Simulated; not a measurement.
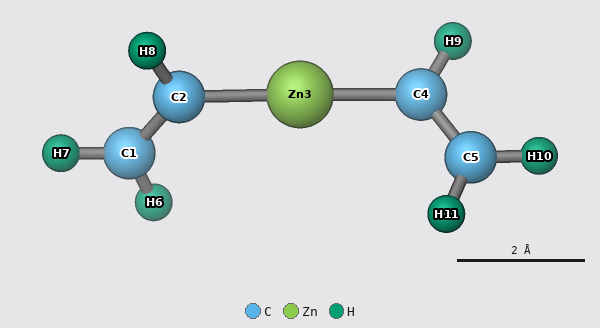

**Figure 1.** The starting structure (ball-and-stick view, seen on its broad side; atoms are numbered from 1 in the order of the input). Sticks mark near contacts.

**Molecular dynamics, with input and output: C$_{4}$H$_{6}$Zn**

C$_{4}$H$_{6}$Zn, computed with RKS revPBE-d4/6-31G*.

The geometry comes from this level: PBE0-D4/def2-TZVP. Figures and captions count atoms from 1; the log counts them from 0 in places.

Input
```yaml
crystal:
  periodic: [false, false, false]
  atoms:
    - {symbol: C, position_ang: [0.433187, 2.695237, -0.386131]}
    - {symbol: C, position_ang: [0.707883, 1.558058, -1.026403]}
    - {symbol: Zn, position_ang: [0.001141, -0.160171, -0.517988]}
    - {symbol: C, position_ang: [-0.705693, -1.866390, 0.029265]}
    - {symbol: C, position_ang: [-0.434969, -2.443345, 1.200768]}
    - {symbol: H, position_ang: [-0.221668, 2.737132, 0.481078]}
    - {symbol: H, position_ang: [0.849573, 3.653378, -0.694281]}
    - {symbol: H, position_ang: [1.378603, 1.642600, -1.882440]}
    - {symbol: H, position_ang: [-1.373128, -2.420166, -0.632301]}
    - {symbol: H, position_ang: [-0.851328, -3.408683, 1.485597]}
    - {symbol: H, position_ang: [0.216409, -1.987639, 1.942846]}
basis:
  gaussian: {orbitals: "6-31G*"}
hamiltonian: {xc: {name: revPBE}, dispersion: d4}
md: {timestep: 0.5 fs, n_steps: 30, ensemble: nvt_langevin, temperature: 1000, initial_velocities: maxwell_boltzmann, friction: 0.01, seed: 568}
```

Hardware: 4 threads of Arm Neoverse V1, 23 GiB of memory available, shared host.

Run as:
```bash
dft run in.yaml --threads 4 --pin off --events-out ev --progress --plain --max-ram 10444MiB
```

The program's output
```
Functional definition: revPBE
  name "revPBE"
  cite "Zhang & Yang, Phys. Rev. Lett. 80, 890 (1998) doi:10.1103/PhysRevLett.80.890"
  cite "Perdew, Burke & Ernzerhof, Phys. Rev. Lett. 77, 3865 (1996) doi:10.1103/PhysRevLett.77.3865"
  parameter kappa = 1.245
  parameter beta = 0.06672455060314922
  exchange = pbe_x(kappa = kappa, mu = beta*pi^2/3)
  correlation = pbe_c(beta = beta)
1306 factors; their error is unknown
mean field evaluation 1: about -52629.7162 eV, gradient 1.1e2 eV
mean field evaluation 2: about -52552.8140 eV, gradient 2.1e2 eV
mean field evaluation 4: about -52646.8836 eV, gradient 3.7e1 eV
mean field evaluation 8: about -52650.5371 eV, gradient 5.7e-2 eV
mean field evaluation 16: about -52650.4600 eV, gradient 2.9e-4 eV
mean field -52650.45997139 eV, -1934.8687161851 hartree, gradient 3.2e-5 eV, S^2 0.000000; 0 other end points of the search recorded, 0 dependent functions left out
the calculation of the forces begins
reference -52650.46002302 eV, -1934.8687180826 hartree; 30, 30 occupied and 78, 78 virtual orbitals, 1306 factors
md step     0: t =     0.00 fs  T =   909.1 K  F+E_penalty+E_count = -52651.07854858 eV  E_kin = 1.292600 eV  (29 SCF iters)
these checks for a lower state are left out or cut short: starts, cluster_reference, orbital_swaps, neighbouring_geometries, increment
1306 factors; their error is unknown
mean field -52650.41037144 eV, -1934.8668934203 hartree, gradient 9.1e-6 eV, S^2 0.000000; 0 other end points of the search recorded, 0 dependent functions left out
the calculation of the forces begins
reference -52650.41042311 eV, -1934.8668953194 hartree; 30, 30 occupied and 78, 78 virtual orbitals, 1306 factors
md step     1: t =     0.50 fs  T =   817.3 K  F+E_penalty+E_count = -52651.02971210 eV  E_kin = 1.162156 eV  (32 SCF iters, 3 dispersion substeps)
[... from here on the SCF iterations and repeated set-up lines of each step are left out, up to the last step ...]
md step     2: t =     1.00 fs  T =   675.0 K  F+E_penalty+E_count = -52650.92339321 eV  E_kin = 0.959763 eV  (31 SCF iters, 3 dispersion substeps)
md step     3: t =     1.50 fs  T =   577.7 K  F+E_penalty+E_count = -52650.79654414 eV  E_kin = 0.821395 eV  (32 SCF iters, 3 dispersion substeps)
md step     4: t =     2.00 fs  T =   503.6 K  F+E_penalty+E_count = -52650.68858714 eV  E_kin = 0.716062 eV  (33 SCF iters, 3 dispersion substeps)
md step     5: t =     2.50 fs  T =   475.1 K  F+E_penalty+E_count = -52650.62463579 eV  E_kin = 0.675466 eV  (32 SCF iters, 3 dispersion substeps)
md step     6: t =     3.00 fs  T =   480.2 K  F+E_penalty+E_count = -52650.61102307 eV  E_kin = 0.682820 eV  (33 SCF iters, 3 dispersion substeps)
md step     7: t =     3.50 fs  T =   488.9 K  F+E_penalty+E_count = -52650.62664568 eV  E_kin = 0.695078 eV  (33 SCF iters, 3 dispersion substeps)
md step     8: t =     4.00 fs  T =   473.5 K  F+E_penalty+E_count = -52650.64096681 eV  E_kin = 0.673221 eV  (33 SCF iters, 3 dispersion substeps)
md step     9: t =     4.50 fs  T =   505.4 K  F+E_penalty+E_count = -52650.64078111 eV  E_kin = 0.718581 eV  (33 SCF iters, 3 dispersion substeps)
md step    10: t =     5.00 fs  T =   509.8 K  F+E_penalty+E_count = -52650.62900902 eV  E_kin = 0.724903 eV  (33 SCF iters, 3 dispersion substeps)
md step    11: t =     5.50 fs  T =   476.0 K  F+E_penalty+E_count = -52650.61371859 eV  E_kin = 0.676788 eV  (33 SCF iters, 3 dispersion substeps)
md step    12: t =     6.00 fs  T =   488.1 K  F+E_penalty+E_count = -52650.60202347 eV  E_kin = 0.694021 eV  (33 SCF iters, 3 dispersion substeps)
md step    13: t =     6.50 fs  T =   498.6 K  F+E_penalty+E_count = -52650.59453317 eV  E_kin = 0.708914 eV  (33 SCF iters, 3 dispersion substeps)
md step    14: t =     7.00 fs  T =   496.3 K  F+E_penalty+E_count = -52650.58609709 eV  E_kin = 0.705645 eV  (32 SCF iters, 3 dispersion substeps)
md step    15: t =     7.50 fs  T =   504.8 K  F+E_penalty+E_count = -52650.57306385 eV  E_kin = 0.717810 eV  (31 SCF iters, 3 dispersion substeps)
md step    16: t =     8.00 fs  T =   498.4 K  F+E_penalty+E_count = -52650.55193707 eV  E_kin = 0.708652 eV  (32 SCF iters, 3 dispersion substeps)
md step    17: t =     8.50 fs  T =   503.9 K  F+E_penalty+E_count = -52650.52284407 eV  E_kin = 0.716421 eV  (51 SCF iters, 3 dispersion substeps)
md step    18: t =     9.00 fs  T =   473.8 K  F+E_penalty+E_count = -52650.50305018 eV  E_kin = 0.673633 eV  (33 SCF iters, 3 dispersion substeps)
md step    19: t =     9.50 fs  T =   499.1 K  F+E_penalty+E_count = -52650.51758378 eV  E_kin = 0.709579 eV  (33 SCF iters, 3 dispersion substeps)
md step    20: t =    10.00 fs  T =   541.7 K  F+E_penalty+E_count = -52650.56441385 eV  E_kin = 0.770238 eV  (33 SCF iters, 3 dispersion substeps)
md step    21: t =    10.50 fs  T =   559.7 K  F+E_penalty+E_count = -52650.62011181 eV  E_kin = 0.795787 eV  (33 SCF iters, 3 dispersion substeps)
md step    22: t =    11.00 fs  T =   637.4 K  F+E_penalty+E_count = -52650.66895508 eV  E_kin = 0.906330 eV  (33 SCF iters, 3 dispersion substeps)
md step    23: t =    11.50 fs  T =   675.3 K  F+E_penalty+E_count = -52650.68510805 eV  E_kin = 0.960133 eV  (33 SCF iters, 3 dispersion substeps)
md step    24: t =    12.00 fs  T =   684.3 K  F+E_penalty+E_count = -52650.65403767 eV  E_kin = 0.973032 eV  (33 SCF iters, 3 dispersion substeps)
md step    25: t =    12.50 fs  T =   638.6 K  F+E_penalty+E_count = -52650.58694299 eV  E_kin = 0.908015 eV  (33 SCF iters, 3 dispersion substeps)
md step    26: t =    13.00 fs  T =   550.0 K  F+E_penalty+E_count = -52650.50898224 eV  E_kin = 0.781997 eV  (32 SCF iters, 3 dispersion substeps)
md step    27: t =    13.50 fs  T =   481.8 K  F+E_penalty+E_count = -52650.45308144 eV  E_kin = 0.684984 eV  (33 SCF iters, 3 dispersion substeps)
md step    28: t =    14.00 fs  T =   446.5 K  F+E_penalty+E_count = -52650.43072620 eV  E_kin = 0.634830 eV  (33 SCF iters, 3 dispersion substeps)
md step    29: t =    14.50 fs  T =   468.6 K  F+E_penalty+E_count = -52650.43493729 eV  E_kin = 0.666346 eV  (33 SCF iters, 3 dispersion substeps)
these checks for a lower state are left out or cut short: starts, cluster_reference, orbital_swaps, neighbouring_geometries, increment
1306 factors; their error is unknown
mean field -52649.83918928 eV, -1934.8459028634 hartree, gradient 1.0e-5 eV, S^2 0.000000; 0 other end points of the search recorded, 0 dependent functions left out
the calculation of the forces begins
reference -52649.83924178 eV, -1934.8459047926 hartree; 30, 30 occupied and 78, 78 virtual orbitals, 1306 factors
1306 factors; their error is unknown
mean field evaluation 256: about -52649.9176 eV, gradient 2.0e-4 eV
mean field -52649.83918928 eV, -1934.8459028634 hartree, gradient 1.0e-5 eV, S^2 0.000000; 1 other end points of the search recorded, 0 dependent functions left out
the calculation of the forces begins
reference -52649.83924178 eV, -1934.8459047926 hartree; 30, 30 occupied and 78, 78 virtual orbitals, 1306 factors
md step    30: t =    15.00 fs  T =   500.1 K  F+E_penalty+E_count = -52650.45471799 eV  E_kin = 0.711107 eV  (52 SCF iters, 3 dispersion substeps)
```

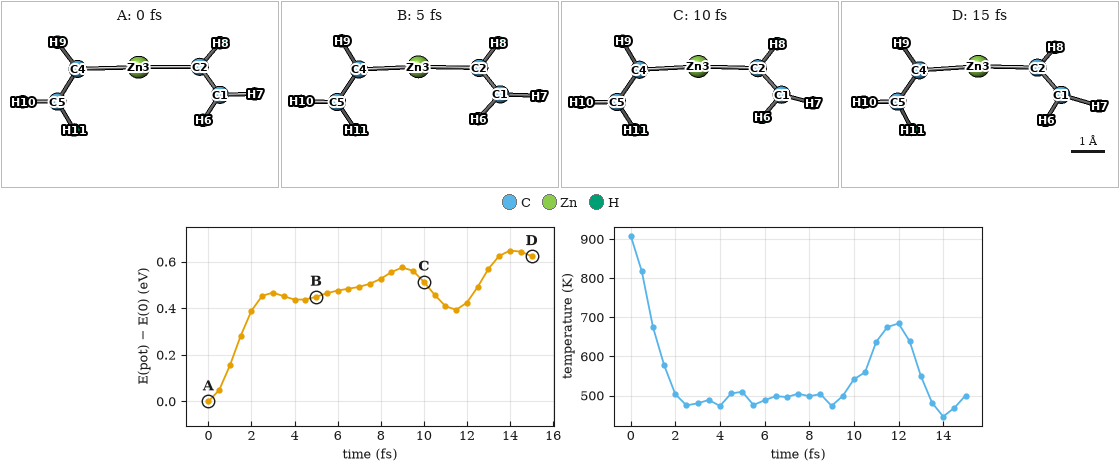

**Figure 2.** Frames of the molecular dynamics (ball-and-stick, seen at an oblique angle) above the curves, on which the letters mark them. The trajectory kept here has 31 frames over 15 fs. The temperature starts at 909 K, ranges from 446 to 909 K and averages 541 K over the second half. The potential energy ends 0.624 eV above its first value. After an unweighted best fit of the last frame on the first, the root-mean-square displacement is 0.17 Å, and H7 has moved furthest (0.32 Å).

```
Total energy: -52650.45477049 eV, -1934.8685250555 hartree
Atom 0 at     0.539317     2.719960    -0.483585 Å, force     1.742476     0.279124     1.193676 eV/Å
Atom 1 at     0.687314     1.455461    -1.058882 Å, force    -0.971318     2.375817     1.493729 eV/Å
Atom 2 at    -0.029577    -0.191069    -0.524442 Å, force    -0.239061     0.557567     0.282272 eV/Å
Atom 3 at    -0.748553    -1.761357     0.164689 Å, force    -0.716400    -0.046777    -0.694550 eV/Å
Atom 4 at    -0.423002    -2.389458     1.300191 Å, force     0.125153    -0.385455     0.038643 eV/Å
Atom 5 at    -0.130177     2.914511     0.424918 Å, force     0.414241    -0.458953    -1.198523 eV/Å
Atom 6 at     1.344725     3.659229    -0.522684 Å, force    -1.932707    -2.254218    -0.700994 eV/Å
Atom 7 at     1.406970     1.354798    -1.829246 Å, force     1.272511     0.231503    -1.109418 eV/Å
Atom 8 at    -1.581176    -2.169604    -0.451034 Å, force     0.263994    -0.277024     0.293963 eV/Å
Atom 9 at    -0.809107    -3.334617     1.640666 Å, force    -0.836132    -0.737457     0.019234 eV/Å
Atom 10 at     0.335168    -2.068839     1.985962 Å, force     0.877243     0.715873     0.381967 eV/Å
Dipole moment:     0.060269    -0.102975     0.011162 e Å
```

Trajectory as extended XYZ (Å, eV, eV/Å), 9 of the 31 frames kept, from step=0 to step=30
```
11
Properties=species:S:1:pos:R:3:forces:R:3 step=0 time_fs=0.0 energy=-52651.07855 temperature=909.1
C     0.4332    2.6952   -0.3861   -0.1344   0.5687   0.3056
C     0.7079    1.5581   -1.0264   -0.1406  -1.2867  -0.1128
Zn    0.0011   -0.1602   -0.5180    0.0002  -0.0227  -0.0735
C    -0.7057   -1.8664    0.0293    0.1426   0.9987  -0.8186
C    -0.4350   -2.4433    1.2008    0.1326  -0.2967   0.5737
H    -0.2217    2.7371    0.4811   -0.2445   0.0462   0.3273
H     0.8496    3.6534   -0.6943    0.1294   0.3842  -0.0757
H     1.3786    1.6426   -1.8824    0.2369  -0.0396  -0.3034
H    -1.3731   -2.4202   -0.6323   -0.2356  -0.1388  -0.2738
H    -0.8513   -3.4087    1.4856   -0.1297  -0.3602   0.1539
H     0.2164   -1.9876    1.9428    0.2431   0.1470   0.2973
11
Properties=species:S:1:pos:R:3:forces:R:3 step=4 time_fs=2.0 energy=-52650.68859 temperature=503.6
C     0.4462    2.6947   -0.4029    0.8156   2.5641   0.3309
C     0.7056    1.5608   -1.0191   -0.6055  -2.3476  -0.1579
Zn   -0.0028   -0.1648   -0.5202    0.1091   0.3260  -0.0014
C    -0.7089   -1.8432    0.0426    0.4460   0.6961   0.0984
C    -0.4363   -2.4471    1.2213    1.3479   3.5323  -1.5398
H    -0.2157    2.6574    0.4647   -0.0444   0.7519   0.2479
H     1.0027    3.6759   -0.7293   -1.2965  -1.3404   0.8093
H     1.3392    1.6110   -1.8682    1.0273   0.0146  -1.1484
H    -1.3922   -2.3262   -0.6460   -0.4259  -0.5122  -0.2366
H    -0.8304   -3.3323    1.4736   -1.6779  -3.8015   1.1931
H     0.2384   -1.9848    1.9327    0.3043   0.1167   0.4046
11
Properties=species:S:1:pos:R:3:forces:R:3 step=8 time_fs=4.0 energy=-52650.64097 temperature=473.5
C     0.4616    2.6983   -0.4176    0.8120   2.8737   1.1331
C     0.7012    1.5542   -1.0122    0.0316  -2.5429  -1.3748
Zn   -0.0079   -0.1681   -0.5232    0.1857   0.5964   0.0556
C    -0.7120   -1.8190    0.0546    0.0569  -0.0170   0.1995
C    -0.4352   -2.4390    1.2358    0.1356   1.1275  -1.2211
H    -0.2251    2.6059    0.4670    0.5838   1.2182  -0.4074
H     1.1155    3.6811   -0.7285   -2.0141  -1.8579   1.0218
H     1.3390    1.5747   -1.8914    0.5572   0.0007  -0.3669
H    -1.4234   -2.2658   -0.6585   -0.0674  -0.4034   0.2490
H    -0.8598   -3.3843    1.5034   -0.3832  -0.8740   0.4171
H     0.2669   -1.9725    1.9293    0.1020  -0.1212   0.2941
11
Properties=species:S:1:pos:R:3:forces:R:3 step=11 time_fs=5.5 energy=-52650.61372 temperature=476.0
C     0.4751    2.7060   -0.4281    0.5245   1.8500   1.5763
C     0.6978    1.5427   -1.0108    0.5492  -1.9962  -2.0650
Zn   -0.0116   -0.1711   -0.5249    0.2119   0.7216   0.0821
C    -0.7155   -1.8039    0.0667   -0.3724  -0.5473  -0.0002
C    -0.4326   -2.4330    1.2451   -0.7082  -0.8568  -0.6151
H    -0.2253    2.5984    0.4656    0.8479   1.3306  -0.7193
H     1.1592    3.6454   -0.6898   -1.9020  -1.4295   0.7455
H     1.3602    1.5500   -1.9116    0.0116  -0.0018   0.4244
H    -1.4474   -2.2368   -0.6650    0.2894  -0.2339   0.6775
H    -0.8898   -3.4551    1.5453    0.6746   1.5024  -0.2777
H     0.2931   -1.9629    1.9262   -0.1265  -0.3391   0.1714
11
Properties=species:S:1:pos:R:3:forces:R:3 step=15 time_fs=7.5 energy=-52650.57306 temperature=504.8
C     0.4937    2.7229   -0.4430   -0.6016  -1.3613   1.7133
C     0.6919    1.5221   -1.0100    0.9058  -0.6338  -2.2592
Zn   -0.0153   -0.1754   -0.5269    0.1559   0.7342   0.1574
C    -0.7206   -1.7908    0.0840   -0.6830  -0.8774  -0.2025
C    -0.4293   -2.4252    1.2574   -0.9731  -1.7665  -0.2483
H    -0.1950    2.6256    0.4393    0.4915   1.1663  -0.3926
H     1.1550    3.5670   -0.5996   -0.2562   0.7002  -0.1671
H     1.3835    1.5120   -1.9250   -0.3901   0.0188   0.9881
H    -1.4722   -2.2097   -0.6605    0.5437  -0.1418   0.9991
H    -0.8952   -3.5015    1.5943    1.0248   2.5133  -0.6908
H     0.3201   -1.9706    1.9289   -0.2176  -0.3517   0.1026
11
Properties=species:S:1:pos:R:3:forces:R:3 step=19 time_fs=9.5 energy=-52650.51758 temperature=499.1
C     0.5081    2.7367   -0.4560   -1.6243  -4.7970   0.7083
C     0.6886    1.4995   -1.0162    0.7921   0.8467  -1.7151
Zn   -0.0189   -0.1802   -0.5277    0.0476   0.6712   0.2210
C    -0.7270   -1.7827    0.1007   -0.4103  -0.8271   0.2257
C    -0.4292   -2.4202    1.2735   -0.4161  -1.0771  -0.2228
H    -0.1454    2.6833    0.3952   -0.6402   0.7227   0.7584
H     1.1469    3.5153   -0.5103    2.0638   3.1938  -0.8609
H     1.3895    1.4703   -1.9188   -0.3079   0.0625   0.9175
H    -1.4871   -2.1898   -0.6156    0.2578  -0.3220   0.6918
H    -0.8650   -3.4554    1.6194    0.5831   1.8037  -0.6049
H     0.3435   -1.9890    1.9458   -0.3456  -0.2774  -0.1190
11
Properties=species:S:1:pos:R:3:forces:R:3 step=22 time_fs=11.0 energy=-52650.66896 temperature=637.4
C     0.5143    2.7374   -0.4653    0.0465  -3.7472  -0.1049
C     0.6893    1.4836   -1.0274    0.2390   1.5929  -0.7376
Zn   -0.0214   -0.1837   -0.5276   -0.0343   0.6535   0.2556
C    -0.7310   -1.7758    0.1148   -0.0229  -0.6526   0.7154
C    -0.4295   -2.4177    1.2850    0.2767   0.5527  -0.8526
H    -0.1113    2.7438    0.3847   -1.2481   0.3649   1.2627
H     1.1834    3.5395   -0.4701    1.1681   1.7519  -0.9800
H     1.3805    1.4327   -1.8984    0.1748   0.1439   0.3093
H    -1.4966   -2.1770   -0.5621   -0.1887  -0.5565   0.1916
H    -0.8213   -3.3820    1.6185   -0.3842  -0.1367  -0.0684
H     0.3433   -2.0114    1.9537   -0.0268   0.0333   0.0089
11
Properties=species:S:1:pos:R:3:forces:R:3 step=26 time_fs=13.0 energy=-52650.50898 temperature=550.0
C     0.5257    2.7305   -0.4759    1.8358  -0.9412   0.4948
C     0.6899    1.4678   -1.0448   -0.8142   2.1554   0.9469
Zn   -0.0262   -0.1878   -0.5269   -0.1602   0.6034   0.3010
C    -0.7387   -1.7696    0.1409    0.0913  -0.1551   0.5010
C    -0.4274   -2.4077    1.2956    0.9795   2.4759  -1.5625
H    -0.1090    2.8370    0.4023   -0.5869  -0.0334   0.1546
H     1.2768    3.6195   -0.4680   -1.1078  -1.2418  -0.9969
H     1.3763    1.3840   -1.8558    1.1503   0.2031  -0.9074
H    -1.5316   -2.1635   -0.4864   -0.4305  -0.6818  -0.1633
H    -0.7799   -3.3067    1.6155   -1.7430  -3.0116   0.8028
H     0.3289   -2.0493    1.9667    0.7857   0.6270   0.4290
11
Properties=species:S:1:pos:R:3:forces:R:3 step=30 time_fs=15.0 energy=-52650.45472 temperature=500.1
C     0.5393    2.7200   -0.4836    1.7425   0.2791   1.1937
C     0.6873    1.4555   -1.0589   -0.9713   2.3758   1.4937
Zn   -0.0296   -0.1911   -0.5244   -0.2391   0.5576   0.2823
C    -0.7486   -1.7614    0.1647   -0.7164  -0.0468  -0.6946
C    -0.4230   -2.3895    1.3002    0.1252  -0.3855   0.0386
H    -0.1302    2.9145    0.4249    0.4142  -0.4590  -1.1985
H     1.3447    3.6592   -0.5227   -1.9327  -2.2542  -0.7010
H     1.4070    1.3548   -1.8292    1.2725   0.2315  -1.1094
H    -1.5812   -2.1696   -0.4510    0.2640  -0.2770   0.2940
H    -0.8091   -3.3346    1.6407   -0.8361  -0.7375   0.0192
H     0.3352   -2.0688    1.9860    0.8772   0.7159   0.3820
```

Results in brief

```tsv
quantity	value
outcome	finished
mean temperature over the second half	541 K
trajectory	30 steps, 15 fs
ensemble	nvt_langevin
temperature in the input	1000 K
time step	0.5 fs
potential energy (last step)	−52650.4548 eV
mean-field energy (last step)	−52649.8392 eV
dispersion energy (last step)	−0.6155 eV
SCF solution under orbital rotations (last step)	stable
largest force (length of the vector) (last step)	3.051 eV/Å
dipole moment (last step)	0.58 D
wall time	40 s (CPU time 2.5 min)
peak memory	0.59 GiB
```

Remarks

So short a trajectory is not equilibrated. The logged temperature at the start can lie below the typed one, since it is counted over all degrees of freedom. The temperature stays far from the 1000 K of the thermostat over the second half: the run isn't equilibrated.
